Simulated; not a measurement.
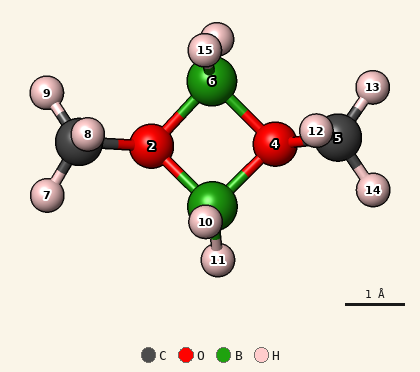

*The starting structure (ball-and-stick view, seen at a tilt; atoms are numbered from 1 in the order of the input).*

Bond lengths as drawn: B–H 1.20 to 1.21 Å, B–O 1.54 Å, C–H 1.09 Å and C–O 1.42 Å.

Run report: C$_{2}$H$_{10}$B$_{2}$O$_{2}$, molecular dynamics (part 1 of 3)

System: C$_{2}$H$_{10}$B$_{2}$O$_{2}$.
Method: RKS revPBE/def2-SVP.

The geometry comes from this level: PBE0-D4/def2-TZVP. Figures and captions count atoms from 1; the log counts them from 0 in places.

## The program's output
```
Functional definition: revPBE
  name "revPBE"
  cite "Zhang & Yang, Phys. Rev. Lett. 80, 890 (1998) doi:10.1103/PhysRevLett.80.890"
  cite "Perdew, Burke & Ernzerhof, Phys. Rev. Lett. 77, 3865 (1996) doi:10.1103/PhysRevLett.77.3865"
  parameter kappa = 1.245
  parameter beta = 0.06672455060314922
  exchange = pbe_x(kappa = kappa, mu = beta*pi^2/3)
  correlation = pbe_c(beta = beta)
1490 factors; their error is unknown
mean field evaluation 1: about -7669.5064 eV, gradient 5.3e1 eV
mean field evaluation 2: about -7663.6516 eV, gradient 7.5e1 eV
mean field evaluation 4: about -7676.5982 eV, gradient 4.6e0 eV
mean field evaluation 8: about -7676.6364 eV, gradient 3.8e-2 eV
mean field evaluation 16: about -7676.5852 eV, gradient 3.2e-5 eV
mean field -7676.58518519 eV, -282.1093021795 hartree, gradient 3.2e-5 eV, S^2 0.000000; 0 other end points of the search recorded, 0 dependent functions left out
the calculation of the forces begins
reference -7676.58523638 eV, -282.1093040605 hartree; 24, 24 occupied and 110, 110 virtual orbitals, 1490 factors
md step     0: t =     0.00 fs  T =  1000.0 K  F+E_penalty+E_count = -7676.58518519 eV  E_kin = 1.809640 eV  conserved = -7674.77554521 eV  (27 SCF iters)
these checks for a lower state are left out or cut short: starts, cluster_reference, orbital_swaps, neighbouring_geometries, increment
1490 factors; their error is unknown
mean field -7676.52178835 eV, -282.1069723884 hartree, gradient 7.6e-6 eV, S^2 0.000000; 0 other end points of the search recorded, 0 dependent functions left out
the calculation of the forces begins
reference -7676.52183966 eV, -282.1069742743 hartree; 24, 24 occupied and 110, 110 virtual orbitals, 1490 factors
md step     1: t =     0.50 fs  T =   966.3 K  F+E_penalty+E_count = -7676.52178835 eV  E_kin = 1.748598 eV  conserved = -7674.77319066 eV  (30 SCF iters)
[... from here on the SCF iterations and repeated set-up lines of each step are left out, up to the last step ...]
md step     2: t =     1.00 fs  T =   877.4 K  F+E_penalty+E_count = -7676.35735095 eV  E_kin = 1.587801 eV  conserved = -7674.76955390 eV  (31 SCF iters)
md step     3: t =     1.50 fs  T =   762.4 K  F+E_penalty+E_count = -7676.14548868 eV  E_kin = 1.379688 eV  conserved = -7674.76581743 eV  (31 SCF iters)
md step     4: t =     2.00 fs  T =   651.4 K  F+E_penalty+E_count = -7675.94209485 eV  E_kin = 1.178848 eV  conserved = -7674.76328900 eV  (31 SCF iters)
md step     5: t =     2.50 fs  T =   565.1 K  F+E_penalty+E_count = -7675.78526121 eV  E_kin = 1.022641 eV  conserved = -7674.76270361 eV  (30 SCF iters)
md step     6: t =     3.00 fs  T =   508.7 K  F+E_penalty+E_count = -7675.68405433 eV  E_kin = 0.920490 eV  conserved = -7674.76370534 eV  (31 SCF iters)
md step     7: t =     3.50 fs  T =   474.3 K  F+E_penalty+E_count = -7675.62328362 eV  E_kin = 0.858302 eV  conserved = -7674.76519641 eV  (31 SCF iters)
md step     8: t =     4.00 fs  T =   449.6 K  F+E_penalty+E_count = -7675.57941010 eV  E_kin = 0.813524 eV  conserved = -7674.76619243 eV  (31 SCF iters)
md step     9: t =     4.50 fs  T =   425.2 K  F+E_penalty+E_count = -7675.53544776 eV  E_kin = 0.769528 eV  conserved = -7674.76633511 eV  (31 SCF iters)
md step    10: t =     5.00 fs  T =   398.9 K  F+E_penalty+E_count = -7675.48706594 eV  E_kin = 0.721799 eV  conserved = -7674.76580550 eV  (31 SCF iters)
md step    11: t =     5.50 fs  T =   373.7 K  F+E_penalty+E_count = -7675.44056119 eV  E_kin = 0.676253 eV  conserved = -7674.76498365 eV  (31 SCF iters)
md step    12: t =     6.00 fs  T =   355.9 K  F+E_penalty+E_count = -7675.40741891 eV  E_kin = 0.644048 eV  conserved = -7674.76419708 eV  (31 SCF iters)
md step    13: t =     6.50 fs  T =   351.8 K  F+E_penalty+E_count = -7675.39930621 eV  E_kin = 0.636660 eV  conserved = -7674.76363852 eV  (31 SCF iters)
md step    14: t =     7.00 fs  T =   366.2 K  F+E_penalty+E_count = -7675.42493217 eV  E_kin = 0.662718 eV  conserved = -7674.76339665 eV  (32 SCF iters)
md step    15: t =     7.50 fs  T =   401.4 K  F+E_penalty+E_count = -7675.48845479 eV  E_kin = 0.726327 eV  conserved = -7674.76353595 eV  (32 SCF iters)
md step    16: t =     8.00 fs  T =   456.4 K  F+E_penalty+E_count = -7675.58835310 eV  E_kin = 0.825869 eV  conserved = -7674.76416654 eV  (32 SCF iters)
md step    17: t =     8.50 fs  T =   526.3 K  F+E_penalty+E_count = -7675.71579136 eV  E_kin = 0.952360 eV  conserved = -7674.76545298 eV  (29 SCF iters)
md step    18: t =     9.00 fs  T =   600.9 K  F+E_penalty+E_count = -7675.85245571 eV  E_kin = 1.087387 eV  conserved = -7674.76750407 eV  (32 SCF iters)
md step    19: t =     9.50 fs  T =   664.5 K  F+E_penalty+E_count = -7675.96961877 eV  E_kin = 1.202422 eV  conserved = -7674.77011862 eV  (31 SCF iters)
md step    20: t =    10.00 fs  T =   698.0 K  F+E_penalty+E_count = -7676.03213300 eV  E_kin = 1.263112 eV  conserved = -7674.77248830 eV  (31 SCF iters)
md step    21: t =    10.50 fs  T =   686.4 K  F+E_penalty+E_count = -7676.01126052 eV  E_kin = 1.242116 eV  conserved = -7674.77318566 eV  (31 SCF iters)
md step    22: t =    11.00 fs  T =   629.4 K  F+E_penalty+E_count = -7675.90542229 eV  E_kin = 1.139055 eV  conserved = -7674.77097294 eV  (31 SCF iters)
md step    23: t =    11.50 fs  T =   549.8 K  F+E_penalty+E_count = -7675.75618497 eV  E_kin = 0.994941 eV  conserved = -7674.76637465 eV  (31 SCF iters)
md step    24: t =    12.00 fs  T =   486.8 K  F+E_penalty+E_count = -7675.63758997 eV  E_kin = 0.880881 eV  conserved = -7674.76232302 eV  (31 SCF iters)
md step    25: t =    12.50 fs  T =   473.6 K  F+E_penalty+E_count = -7675.61271326 eV  E_kin = 0.857045 eV  conserved = -7674.76175299 eV  (31 SCF iters)
md step    26: t =    13.00 fs  T =   516.0 K  F+E_penalty+E_count = -7675.69170243 eV  E_kin = 0.933724 eV  conserved = -7674.76457190 eV  (31 SCF iters)
md step    27: t =    13.50 fs  T =   591.6 K  F+E_penalty+E_count = -7675.83175577 eV  E_kin = 1.070553 eV  conserved = -7674.76838920 eV  (31 SCF iters)
md step    28: t =    14.00 fs  T =   667.2 K  F+E_penalty+E_count = -7675.97074367 eV  E_kin = 1.207409 eV  conserved = -7674.77121991 eV  (31 SCF iters)
md step    29: t =    14.50 fs  T =   715.3 K  F+E_penalty+E_count = -7676.05819760 eV  E_kin = 1.294515 eV  conserved = -7674.77235594 eV  (31 SCF iters)
md step    30: t =    15.00 fs  T =   721.8 K  F+E_penalty+E_count = -7676.06855544 eV  E_kin = 1.306160 eV  conserved = -7674.77190714 eV  (31 SCF iters)
md step    31: t =    15.50 fs  T =   685.9 K  F+E_penalty+E_count = -7676.00124912 eV  E_kin = 1.241214 eV  conserved = -7674.77038727 eV  (31 SCF iters)
md step    32: t =    16.00 fs  T =   616.9 K  F+E_penalty+E_count = -7675.87373820 eV  E_kin = 1.116441 eV  conserved = -7674.76844616 eV  (31 SCF iters)
md step    33: t =    16.50 fs  T =   528.9 K  F+E_penalty+E_count = -7675.71189525 eV  E_kin = 0.957146 eV  conserved = -7674.76661890 eV  (31 SCF iters)
md step    34: t =    17.00 fs  T =   436.0 K  F+E_penalty+E_count = -7675.54167930 eV  E_kin = 0.789000 eV  conserved = -7674.76517667 eV  (31 SCF iters)
md step    35: t =    17.50 fs  T =   350.0 K  F+E_penalty+E_count = -7675.38451181 eV  E_kin = 0.633398 eV  conserved = -7674.76414367 eV  (32 SCF iters)
md step    36: t =    18.00 fs  T =   279.8 K  F+E_penalty+E_count = -7675.25632482 eV  E_kin = 0.506382 eV  conserved = -7674.76341714 eV  (31 SCF iters)
md step    37: t =    18.50 fs  T =   231.9 K  F+E_penalty+E_count = -7675.16862282 eV  E_kin = 0.419574 eV  conserved = -7674.76290192 eV  (32 SCF iters)
md step    38: t =    19.00 fs  T =   210.6 K  F+E_penalty+E_count = -7675.12958071 eV  E_kin = 0.381178 eV  conserved = -7674.76259868 eV  (32 SCF iters)
md step    39: t =    19.50 fs  T =   218.7 K  F+E_penalty+E_count = -7675.14383886 eV  E_kin = 0.395763 eV  conserved = -7674.76262070 eV  (31 SCF iters)
md step    40: t =    20.00 fs  T =   255.6 K  F+E_penalty+E_count = -7675.21076310 eV  E_kin = 0.462580 eV  conserved = -7674.76313011 eV  (31 SCF iters)
md step    41: t =    20.50 fs  T =   316.8 K  F+E_penalty+E_count = -7675.32213158 eV  E_kin = 0.573364 eV  conserved = -7674.76422036 eV  (31 SCF iters)
md step    42: t =    21.00 fs  T =   393.1 K  F+E_penalty+E_count = -7675.46102473 eV  E_kin = 0.711335 eV  conserved = -7674.76579181 eV  (31 SCF iters)
md step    43: t =    21.50 fs  T =   471.5 K  F+E_penalty+E_count = -7675.60373879 eV  E_kin = 0.853166 eV  conserved = -7674.76748962 eV  (31 SCF iters)
md step    44: t =    22.00 fs  T =   538.6 K  F+E_penalty+E_count = -7675.72553369 eV  E_kin = 0.974655 eV  conserved = -7674.76877193 eV  (31 SCF iters)
md step    45: t =    22.50 fs  T =   585.1 K  F+E_penalty+E_count = -7675.80897353 eV  E_kin = 1.058816 eV  conserved = -7674.76916203 eV  (31 SCF iters)
md step    46: t =    23.00 fs  T =   609.2 K  F+E_penalty+E_count = -7675.85089770 eV  E_kin = 1.102465 eV  conserved = -7674.76864202 eV  (31 SCF iters)
md step    47: t =    23.50 fs  T =   616.6 K  F+E_penalty+E_count = -7675.86224321 eV  E_kin = 1.115799 eV  conserved = -7674.76791314 eV  (31 SCF iters)
md step    48: t =    24.00 fs  T =   614.6 K  F+E_penalty+E_count = -7675.85745766 eV  E_kin = 1.112191 eV  conserved = -7674.76802355 eV  (31 SCF iters)
md step    49: t =    24.50 fs  T =   604.7 K  F+E_penalty+E_count = -7675.83953939 eV  E_kin = 1.094330 eV  conserved = -7674.76926426 eV  (31 SCF iters)
these checks for a lower state are left out or cut short: starts, cluster_reference, orbital_swaps, neighbouring_geometries, increment
1490 factors; their error is unknown
mean field -7675.79638762 eV, -282.0803144033 hartree, gradient 1.1e-5 eV, S^2 0.000000; 0 other end points of the search recorded, 0 dependent functions left out
the calculation of the forces begins
reference -7675.79643877 eV, -282.0803162832 hartree; 24, 24 occupied and 110, 110 virtual orbitals, 1490 factors
1490 factors; their error is unknown
mean field evaluation 416: about -7675.8488 eV, gradient 7.7e-1 eV
mean field -7675.79638762 eV, -282.0803144033 hartree, gradient 1.1e-5 eV, S^2 0.000000; 1 other end points of the search recorded, 0 dependent functions left out
the calculation of the forces begins
reference -7675.79643877 eV, -282.0803162832 hartree; 24, 24 occupied and 110, 110 virtual orbitals, 1490 factors
md step    50: t =    25.00 fs  T =   581.0 K  F+E_penalty+E_count = -7675.79638762 eV  E_kin = 1.051362 eV  conserved = -7674.77036562 eV  (30 SCF iters)
```

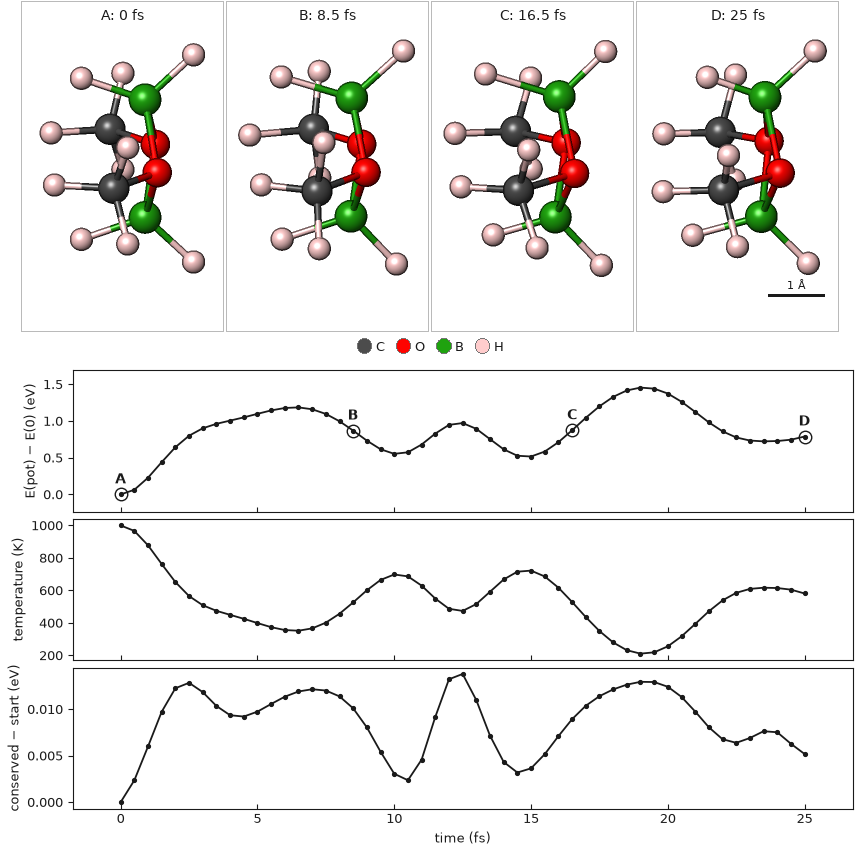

*Frames of the molecular dynamics (ball-and-stick, seen at an oblique angle) above the curves, on which the letters mark them.*

The trajectory kept here has 51 frames over 25 fs. The temperature starts at 1000 K, ranges from 211 to 1000 K and averages 494 K over the second half. The potential energy ends 0.789 eV above its first value. The conserved quantity stays within 0.014 eV. After an unweighted best fit of the last frame on the first, the root-mean-square displacement is 0.15 Å, and H15 has moved furthest (0.26 Å).

```
Total energy: -7675.79643877 eV, -282.0803162832 hartree
Atom 0 at    -1.681907    -1.416487    -0.751067 Å, force    -0.868757     1.289253    -3.849988 eV/Å
Atom 1 at    -0.816281    -0.293098    -0.947547 Å, force     1.983197     1.026815     0.634536 eV/Å
Atom 2 at     0.764570    -0.506515    -0.675866 Å, force    -0.651022    -0.162020     0.802816 eV/Å
Atom 3 at     0.944123     1.012391    -0.079957 Å, force    -1.797636    -1.609532     0.587080 eV/Å
Atom 4 at     1.616389     0.969815     1.213975 Å, force     0.266779    -2.402745    -0.827779 eV/Å
Atom 5 at    -0.671417     1.036582     0.010440 Å, force     0.670720     0.509454    -3.043584 eV/Å
Atom 6 at    -1.340076    -2.205521    -1.506339 Å, force    -0.652895     0.671013     0.600268 eV/Å
Atom 7 at    -1.678360    -1.839783     0.190478 Å, force     0.297799    -0.982181     2.995345 eV/Å
Atom 8 at    -2.727304    -1.008173    -0.977947 Å, force     0.829626    -0.789825     0.056739 eV/Å
Atom 9 at     0.840357    -1.390997     0.245289 Å, force     0.175740     0.745018    -0.679142 eV/Å
Atom 10 at     1.456149    -0.628102    -1.655476 Å, force     0.009547    -0.093523    -0.371763 eV/Å
Atom 11 at     1.307391     0.143327     1.933893 Å, force    -0.271085     0.632260    -0.798464 eV/Å
Atom 12 at     1.584681     1.896828     1.694579 Å, force    -0.302903     2.225192     0.904916 eV/Å
Atom 13 at     2.638240     0.746282     0.927957 Å, force     0.968816    -0.040745     0.149134 eV/Å
Atom 14 at    -0.996380     0.799352     1.047653 Å, force    -0.921267    -0.736253     2.954941 eV/Å
Atom 15 at    -1.174946     2.036473    -0.506761 Å, force     0.263341    -0.282181    -0.115056 eV/Å
Dipole moment:    -0.041180    -0.238636     0.326749 e Å
```

## Trajectory as extended XYZ (Å, eV, eV/Å), 29 of the 51 frames kept, from step=0 to step=50
```
16
Properties=species:S:1:pos:R:3:forces:R:3 step=0 time_fs=0.0 energy=-7676.58518 temperature=1000.0
C    -1.6760   -1.2940   -0.7729    0.0017   0.0218  -0.0412
O    -0.7236   -0.2600   -0.9450   -0.1237   0.0698  -0.3958
B     0.7681   -0.5302   -0.6714    0.1350  -0.1117  -0.0950
O     0.8539    0.8670   -0.0283    0.2054   0.3045  -0.2049
C     1.6234    1.0632    1.1444    0.0089   0.0269  -0.0370
B    -0.6841    0.9255    0.0380   -0.1265   0.1504   0.0329
H    -1.4807   -2.0684   -1.5147    0.0651  -0.4479  -0.3959
H    -1.6046   -1.7134    0.2339   -0.0299  -0.2888   0.5315
H    -2.6699   -0.8764   -0.9338   -0.5656   0.1844  -0.0878
H     0.9051   -1.3986    0.1606    0.0782  -0.3440   0.2885
H     1.4201   -0.6256   -1.6761    0.2865  -0.0523  -0.4288
H     1.3087    0.3678    1.9268   -0.1085  -0.3450   0.4858
H     1.4833    2.0908    1.4798   -0.0409   0.5592   0.2173
H     2.6725    0.8990    0.8988    0.5899  -0.0729  -0.0910
H    -1.0830    0.5942    1.1317   -0.1734  -0.0920   0.4113
H    -1.1361    1.9368   -0.4274   -0.2024   0.4378  -0.1900
16
Properties=species:S:1:pos:R:3:forces:R:3 step=2 time_fs=1.0 energy=-7676.35735 temperature=877.4
C    -1.6844   -1.3056   -0.7742   -0.0988   0.7774  -1.4904
O    -0.7239   -0.2611   -0.9491   -0.3305   0.0834  -0.1800
B     0.7678   -0.5249   -0.6661    0.1271   0.1969  -0.7359
O     0.8537    0.8721   -0.0333    0.5215   0.3780  -0.1136
C     1.6303    1.0627    1.1433   -0.8450  -1.9416   0.3650
B    -0.6797    0.9379    0.0326   -0.5623  -0.8364   1.6323
H    -1.4342   -2.1029   -1.4929   -0.3351  -0.0347  -0.3140
H    -1.6068   -1.7093    0.1940    0.1321  -0.8127   2.0829
H    -2.6930   -0.8616   -0.8947    0.0198  -0.2412  -0.3008
H     0.9136   -1.3597    0.1570    0.1313  -0.8624   0.7689
H     1.4161   -0.6425   -1.6789    0.2235   0.0104  -0.3038
H     1.2914    0.3422    1.9303    0.0998   0.1827  -0.0917
H     1.4707    2.0419    1.4875   -0.2055   2.0433   0.6860
H     2.6730    0.8821    0.9553    1.0665  -0.1034  -0.4582
H    -1.1072    0.5690    1.2242    0.4205   0.4465  -1.2741
H    -1.1269    1.9364   -0.4276   -0.3651   0.7138  -0.2727
16
Properties=species:S:1:pos:R:3:forces:R:3 step=4 time_fs=2.0 energy=-7675.94210 temperature=651.4
C    -1.6929   -1.3166   -0.7768   -0.0975   1.1679  -2.3024
O    -0.7243   -0.2621   -0.9533   -0.5157   0.0872   0.0374
B     0.7676   -0.5194   -0.6614    0.1621   0.3305  -1.2851
O     0.8538    0.8774   -0.0384    0.7955   0.4391  -0.0078
C     1.6365    1.0608    1.1424   -1.2374  -3.1153   0.6753
B    -0.6759    0.9495    0.0286   -0.7603  -1.3849   2.3101
H    -1.3909   -2.1376   -1.4742   -0.7269   0.4098  -0.1858
H    -1.6078   -1.7128    0.1736    0.2469  -1.0604   2.9463
H    -2.7159   -0.8490   -0.8584    0.5346  -0.6141  -0.5048
H     0.9233   -1.3289    0.1606    0.1637  -1.2005   1.0884
H     1.4141   -0.6593   -1.6846    0.1245   0.0799  -0.1177
H     1.2750    0.3183    1.9331    0.2681   0.5867  -0.5222
H     1.4562    2.0121    1.5018   -0.3019   2.7878   0.9485
H     2.6834    0.8644    1.0075    1.0821  -0.0560  -0.6835
H    -1.1276    0.5479    1.3050    0.7067   0.7299  -2.1197
H    -1.1211    1.9427   -0.4303   -0.4445   0.8125  -0.2771
```

The run behind this (16 atoms in its input) took 53 s on 4 threads of Intel Xeon Platinum 8488C. Launch command: `dft run in.yaml --threads 4 --pin off --events-out ev --progress --plain --max-ram 11315MiB`. The host was shared, and the program was a development build.
